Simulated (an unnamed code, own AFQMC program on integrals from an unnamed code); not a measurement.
# MnS+ (quintet): quantum Monte Carlo beside coupled cluster, def2-TZVPP, part 2 of 2

unnamed code, Gaussian basis, and an in-house AFQMC program on its integrals; all values are calculated; def2-TZVPP, frozen cores. Earlier steps stand in the parts before.

### 11 Phaseless AFQMC, CISD trial on UHF

It reads the integrals that the CCSD(T) run on this determinant wrote.

Started as:

```console
> afqmc ham --method phaseless --trial cisd --walkers 1300 --populations 20 --least-time 60 --time-step 0.005 --steps-per-block 50 --equilibration-blocks 40 --max-blocks 4000 --target-error 0.00021 --factor-cut 1e-05 --start spin_pure --seed 7703 --release-times 0.24,0.6,1.2,2,3,4.2 --release-step 0.04 --release-every 3 --taylor-order 6
```

The log of the run:

```text
orbitals 92  electrons 8 4  factors 674 of 701
reference energy -1547.13170426 Eh
CCSD correlation -0.28514383 Eh in 21 cycles, weight of the determinant in the CISD state 0.8474
energy of the start -1547.382609 Eh
 block  time / (1/Eh)  mean weight  energy / Eh
     1     0.250  0.9999  -1547.402150
     2     0.500  1.0006  -1547.414218
     3     0.750  1.0005  -1547.421299
     4     1.000  1.0003  -1547.425064
     5     1.250  1.0001  -1547.429814
     6     1.500  1.0003  -1547.431619
     7     1.750  0.9991  -1547.432505
     8     2.000  0.9992  -1547.432680
     9     2.250  1.0006  -1547.433872
    10     2.500  1.0000  -1547.435048
    15     3.750  0.9999  -1547.437096
    22     5.500  1.0001  -1547.437600
    29     7.250  0.9998  -1547.434204
    36     9.000  1.0004  -1547.435946
    43    10.750  1.0004  -1547.437070
    50    12.500  0.9990  -1547.433230
    57    14.250  0.9999  -1547.433667
    64    16.000  0.9996  -1547.436513
    71    17.750  0.9995  -1547.434201
    78    19.500  1.0004  -1547.438054
    85    21.250  0.9995  -1547.430637
    92    23.000  1.0000  -1547.434774
    99    24.750  1.0001  -1547.433976
   106    26.500  1.0013  -1547.434241
   113    28.250  0.9995  -1547.431521
   120    30.000  0.9992  -1547.431649
   127    31.750  0.9996  -1547.431920
   134    33.500  0.9994  -1547.434862
   141    35.250  1.0001  -1547.436709
   148    37.000  1.0001  -1547.435237
   155    38.750  1.0003  -1547.431572
   162    40.500  0.9999  -1547.430972
   169    42.250  0.9997  -1547.432331
   176    44.000  1.0003  -1547.433219
   183    45.750  1.0005  -1547.432104
   190    47.500  0.9994  -1547.431757
   197    49.250  0.9986  -1547.433181
   204    51.000  0.9998  -1547.435981
   211    52.750  1.0005  -1547.433830
   218    54.500  1.0005  -1547.438883
   225    56.250  1.0008  -1547.436847
   232    58.000  0.9984  -1547.436493
   239    59.750  1.0005  -1547.433846
   246    61.500  0.9983  -1547.432517
   253    63.250  0.9998  -1547.435023
   260    65.000  1.0000  -1547.432083
   267    66.750  0.9994  -1547.437583
   274    68.500  1.0005  -1547.433964
   281    70.250  1.0011  -1547.433302
   288    72.000  1.0000  -1547.435351
   295    73.750  1.0005  -1547.431943
error from the spread of 20 populations
released: time / (1/Eh)  energy / Eh  error  mean overlap
  0.24  -1547.434934  0.000286  0.9974
  0.60  -1547.436012  0.000330  0.9894
  1.20  -1547.437504  0.000442  0.9717
  2.00  -1547.436448  0.000578  0.9716
  3.00  -1547.437644  0.000978  0.9362
  4.20  -1547.434061  0.002482  0.9469
energy -1547.433894 +/- 0.000272 Eh
```

Energy -42107.8214 ± 0.0074 eV. Caveats: constraint bias not in the error.

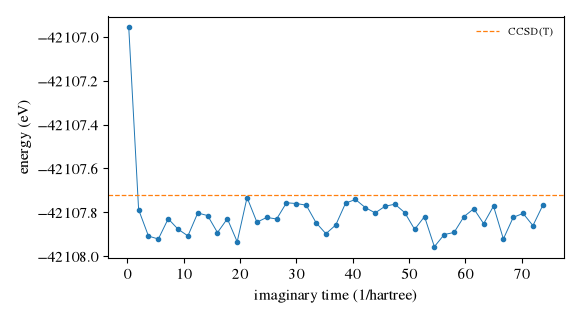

Block energies along the walk.

### 12 CCSD(T) on ROHF

Input file in.yaml:

```yaml
crystal:
  periodic: [false, false, false]
  atoms:
    - {symbol: Mn, position_ang: [0.000000, 0.000000, 0.000000]}
    - {symbol: S, position_ang: [0.000000, 0.000000, 2.056200]}
basis:
  gaussian: {orbitals: def2-TZVPP}
total_charge: 1
magnetization: {spin_polarized: false, initial_magnetization: 4}
correlation: {method: ccsd_t, electrons: outside_noble_gas, hamiltonian_folder: ham}
```

Started as:

```console
> dft run in.yaml --threads 1 --pin off --events-out ev --progress --plain --max-ram 24576MiB --backend cuda --devices 0, --max-vram 18GiB
```

The log of the run (excerpt; [...] marks lines left out):

```text
Functional definition: HF
  name "HF"
  cite "Fock, Z. Phys. 61, 126 (1930) doi:10.1007/BF01340294"
  parent pbe
[...]
701 factors; integrals over basis functions are off by at most 1.2e-3 eV
[...]
mean field -42095.53148828 eV, -1546.9822488182 hartree, gradient 9.2e-6 eV, S^2 6.000000; 47 other end points of the search recorded, 0 dependent functions left out
[...]
determinant -42095.53148828 eV, -1546.9822488182 hartree, with singles and doubles -42104.81079324 eV, -1547.3232569859 hartree
determinant -42095.49419761 eV, -1546.9808784114 hartree, with singles and doubles -42107.15333919 eV, -1547.4093439618 hartree
determinant -42095.49419761 eV, -1546.9808784114 hartree, with singles and doubles -42107.07308076 eV, -1547.4063945188 hartree
determinant -42095.23285925 eV, -1546.9712744038 hartree, with singles and doubles -42104.29154467 eV, -1547.3041749526 hartree
[...]
determinant -42095.49419761 eV, -1546.9808784114 hartree, with singles and doubles -42107.12494190 eV, -1547.4083003803 hartree
determinant -42094.74914022 eV, -1546.9534980572 hartree, with singles and doubles -42106.43475641 eV, -1547.3829365315 hartree
determinant -42094.74914022 eV, -1546.9534980572 hartree, with singles and doubles -42107.11007459 eV, -1547.4077540168 hartree
unrestricted determinant -42099.59837802 eV, -1547.1317042596 hartree, S^2 7.0105
14 core orbitals not correlated: weight in the atoms' cores, before any rotation towards them, 0.999 or more for the frozen orbitals, at most 0.000 for the correlated occupied ones
reference -42095.49419761 eV, -1546.9808784114 hartree; 8, 4 occupied and 84, 88 virtual orbitals, 701 factors
second order -9.76327801 eV of doubles, -0.14909194 eV of singles
cycle   1  -11.63074856 eV  change   -3.5e-6 eV  update   2.4e-6
perturbative correction -0.54562164 eV, -0.0200512253 hartree
WARN: these amplitudes may be one of several solutions (largest doubles amplitude 0.15, level shift 1.27 eV)
Total energy: -42107.67056780 eV, -1547.4283517626 hartree
```

Wall time 61 s (1 × NVIDIA H100 80GB HBM3 with 1 thread of AMD EPYC 7R13 (Zen 3), shared host); peak host memory 1.9 GiB.

From the report: correlation -12.1764 eV; T1 0.171; largest double amplitude 0.15. The report flags that the cluster equations may have other roots.

This run also writes the integrals to the folder ham.

### 13 CCSDT(Q) on ROHF

in.yaml, as its differences from that of step 12:

```diff
@@ -9,2 +9,2 @@
 magnetization: {spin_polarized: false, initial_magnetization: 4}
-correlation: {method: ccsd_t, electrons: outside_noble_gas, hamiltonian_folder: ham}
+correlation: {method: ccsdt_q, electrons: outside_noble_gas}
```

Launched as before.

The log of the run (excerpt; [...] marks lines left out):

```text
Functional definition: HF
  name "HF"
  cite "Fock, Z. Phys. 61, 126 (1930) doi:10.1007/BF01340294"
  parent pbe
[...]
1277 factors; integrals over basis functions are off by at most 1.6e-7 eV
[...]
mean field -42095.53152699 eV, -1546.9822502409 hartree, gradient 1.3e-6 eV, S^2 6.000000; 47 other end points of the search recorded, 0 dependent functions left out
[...]
determinant -42095.53152699 eV, -1546.9822502409 hartree, with singles and doubles -42104.81050343 eV, -1547.3232463353 hartree
determinant -42095.49422820 eV, -1546.9808795357 hartree, with singles and doubles -42107.15324249 eV, -1547.4093404079 hartree
determinant -42095.49422820 eV, -1546.9808795357 hartree, with singles and doubles -42107.07308631 eV, -1547.4063947225 hartree
determinant -42095.12663511 eV, -1546.9673707385 hartree, with singles and doubles -42104.07436498 eV, -1547.2961937464 hartree
[...]
determinant -42094.74917371 eV, -1546.9534992879 hartree, with singles and doubles -42106.43476928 eV, -1547.3829370043 hartree
determinant -42094.74917371 eV, -1546.9534992879 hartree, with singles and doubles -42107.11008630 eV, -1547.4077544473 hartree
unrestricted determinant -42099.59840291 eV, -1547.1317051742 hartree, S^2 7.0105
14 core orbitals not correlated: weight in the atoms' cores, before any rotation towards them, 0.999 or more for the frozen orbitals, at most 0.000 for the correlated occupied ones
reference -42095.49422820 eV, -1546.9808795357 hartree; 8, 4 occupied and 84, 88 virtual orbitals, 1277 factors
second order -9.76329243 eV of doubles, -0.14909094 eV of singles
cycle   1  -11.63073254 eV  change   -6.1e-6 eV  update   7.6e-2
[...]
cycle  42  -12.24906819 eV  change   -1.6e-7 eV  update   4.2e-7
perturbative correction -0.10224726 eV, -0.0037575176 hartree
WARN: these amplitudes may be one of several solutions (largest doubles amplitude 0.27, level shift 1.27 eV)
Total energy: -42107.84554365 eV, -1547.4347820064 hartree
```

Run time: 89 s. Hardware: 1 × NVIDIA H100 80GB HBM3 with 1 thread of AMD EPYC 7R13 (Zen 3), shared host; peak host memory 1.9 GiB.

From the report: correlation -12.3513 eV; T1 0.149; largest double amplitude 0.27. The report flags that the cluster equations may have other roots.

### 14 Phaseless AFQMC, CISD trial on ROHF

It reads the integrals that the CCSD(T) run on this determinant wrote.

Started as:

```console
> afqmc ham --method phaseless --trial cisd --walkers 1300 --populations 20 --least-time 60 --time-step 0.005 --steps-per-block 50 --equilibration-blocks 40 --max-blocks 4000 --target-error 0.00021 --factor-cut 1e-05 --start spin_pure --seed 7703 --release-times 0.24,0.6,1.2,2,3,4.2 --release-step 0.04 --release-every 3 --taylor-order 6
```

The log of the run:

```text
orbitals 92  electrons 8 4  factors 674 of 701
reference energy -1546.98087841 Eh
CCSD correlation -0.42742246 Eh in 22 cycles, weight of the determinant in the CISD state 0.4701
energy of the start -1547.408290 Eh
 block  time / (1/Eh)  mean weight  energy / Eh
     1     0.250  0.9995  -1547.400313
     2     0.500  1.0005  -1547.404091
     3     0.750  1.0003  -1547.409817
     4     1.000  1.0003  -1547.411652
     5     1.250  0.9999  -1547.417115
     6     1.500  1.0001  -1547.419136
     7     1.750  0.9990  -1547.421044
     8     2.000  0.9993  -1547.422152
     9     2.250  1.0005  -1547.423259
    10     2.500  1.0001  -1547.424624
    19     4.750  1.0008  -1547.429828
    28     7.000  0.9997  -1547.426674
    37     9.250  0.9997  -1547.430777
    46    11.500  1.0000  -1547.434560
    55    13.750  1.0007  -1547.428628
    64    16.000  0.9997  -1547.420910
    73    18.250  1.0003  -1547.432792
    82    20.500  1.0000  -1547.426843
    91    22.750  0.9999  -1547.429945
   100    25.000  0.9999  -1547.422277
   109    27.250  1.0011  -1547.422785
   118    29.500  1.0005  -1547.426438
   127    31.750  1.0004  -1547.422353
   136    34.000  1.0003  -1547.428515
   145    36.250  1.0003  -1547.423006
   154    38.500  1.0011  -1547.428293
   163    40.750  1.0004  -1547.418532
   172    43.000  0.9997  -1547.421360
   181    45.250  1.0001  -1547.424785
   190    47.500  0.9993  -1547.424078
   199    49.750  0.9993  -1547.417342
   208    52.000  1.0008  -1547.424925
   217    54.250  1.0000  -1547.424362
   226    56.500  1.0001  -1547.424662
   235    58.750  0.9998  -1547.428235
   244    61.000  0.9993  -1547.424432
   253    63.250  1.0002  -1547.429328
   262    65.500  0.9997  -1547.425281
   271    67.750  1.0003  -1547.421397
   280    70.000  1.0007  -1547.414585
   289    72.250  0.9990  -1547.422664
   298    74.500  1.0000  -1547.423421
   307    76.750  0.9999  -1547.423713
   316    79.000  1.0007  -1547.420880
   325    81.250  0.9988  -1547.422083
   334    83.500  1.0001  -1547.426815
   343    85.750  1.0002  -1547.421005
   352    88.000  1.0000  -1547.427694
   361    90.250  1.0006  -1547.430155
   370    92.500  1.0003  -1547.429213
   379    94.750  0.9995  -1547.420933
   388    97.000  0.9996  -1547.417089
error from the spread of 20 populations
released: time / (1/Eh)  energy / Eh  error  mean overlap
  0.24  -1547.427388  0.000528  0.9963
  0.60  -1547.429842  0.000431  0.9915
  1.20  -1547.425183  0.007439  0.9802
  2.00  -1547.432685  0.000995  0.9792
  3.00  -1547.436182  0.001624  0.9689
  4.20  -1547.433422  0.003360  0.9978
energy -1547.425440 +/- 0.000498 Eh
```

Energy -42107.5913 ± 0.0136 eV. Caveats: constraint bias not in the error; error above the target; other roots.

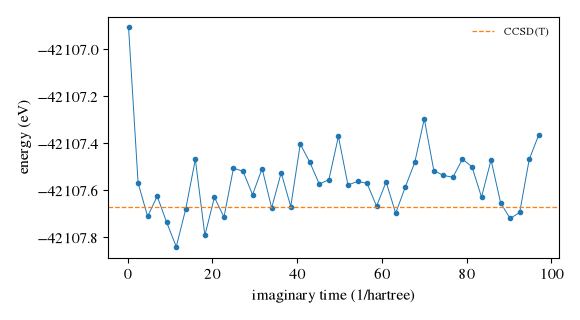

Block energies along the walk.

### 15 AFQMC on the ladder

On the UHF determinant, counted from CCSDT(Q) (a yardstick, not exact):

```csv
level,energy (eV),from CCSDT(Q) (kcal/mol),statistical error (kcal/mol)
HF,-42099.5984,+190.55,
MP2,-42106.4808,+31.84,
CCSD,-42107.3575,+11.62,
CCSD(T),-42107.7207,+3.25,
CCSDT(Q),-42107.8616,0.00,
"Phaseless AFQMC, CISD trial, step 0.005, 1300 walkers",-42107.8214,+0.93,0.17
```

On the ROHF determinant, counted from CCSDT(Q) (a yardstick, not exact):

```csv
level,energy (eV),from CCSDT(Q) (kcal/mol),statistical error (kcal/mol)
HF,-42095.4942,+284.83,
MP2,-42105.4066,+56.24,
CCSD,-42107.1249,+16.62,
CCSD(T),-42107.6706,+4.04,
CCSDT(Q),-42107.8455,0.00,
"Phaseless AFQMC, CISD trial, step 0.005, 1300 walkers",-42107.5913,+5.86,0.31
```

The functionals' totals stand on their own zeros and serve differences with other points: PBE -42137.129 eV; r2SCAN -42146.908 eV; PBE0 -42138.460 eV; B3LYP -42149.152 eV; wB97M-V -42145.414 eV; B2PLYP -42137.136 eV.

### 16 Results

What follows sums up all 2 parts.

| quantity | value |
| --- | --- |
| CCSD(T) on UHF from CCSDT(Q) | +3.25 kcal/mol |
| Phaseless AFQMC, CISD trial on UHF from CCSDT(Q) | +0.93 ± 0.17 kcal/mol |
| CCSD(T) on ROHF from CCSDT(Q) | +4.04 kcal/mol |
| Phaseless AFQMC, CISD trial on ROHF from CCSDT(Q) | +5.86 ± 0.31 kcal/mol |

What this shows: On UHF the phaseless walk with the CISD trial lies +0.93 kcal/mol from CCSDT(Q), 5 times its error bar. On ROHF the phaseless walk with the CISD trial lies +5.86 kcal/mol from CCSDT(Q), 19 times its error bar. Error bars are statistical and leave out the constraint, the time step and what remains of the start.
